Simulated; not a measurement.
# The band structure of SiS₂

A single layer of SiS₂ with a square cell, 2.7 Å from its lowest to its highest nuclei, a = 3.384 Å in the plane. The bands below were computed with PBE (a plane-wave cutoff of 420 eV and 8 × 8 × 1 k-points). Zero is the top of the valence band.

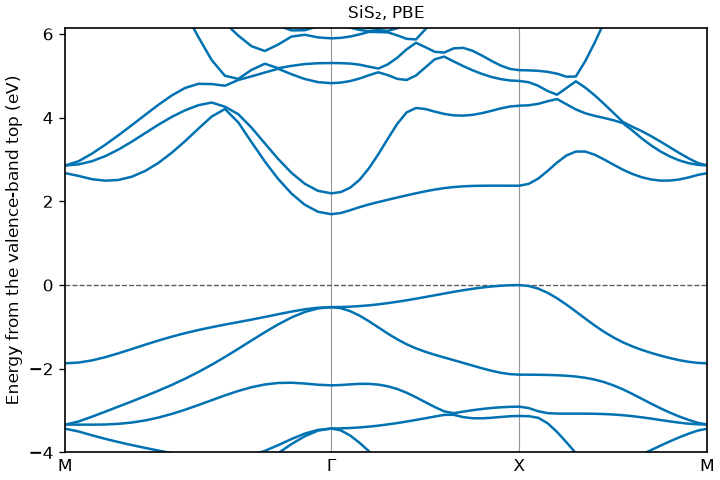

**Where on the path does the valence band peak?** At X.

**Where is the bottom of the conduction band?** At Γ.

**Is the gap on this path direct, and how large is it?** Indirect, 1.69 eV; the smallest vertical gap is 2.22 eV.

PBE as a rule gives too small a gap, so the measured one is probably larger.

The run (SCF and bands, PBE, SiS2, 3 atoms, k-mesh 8×8×1, cutoff 420 eV) took 3 s on 4 threads of Intel Xeon Platinum 8259CL at 2.50GHz (Skylake/Cascade Lake), shared host.
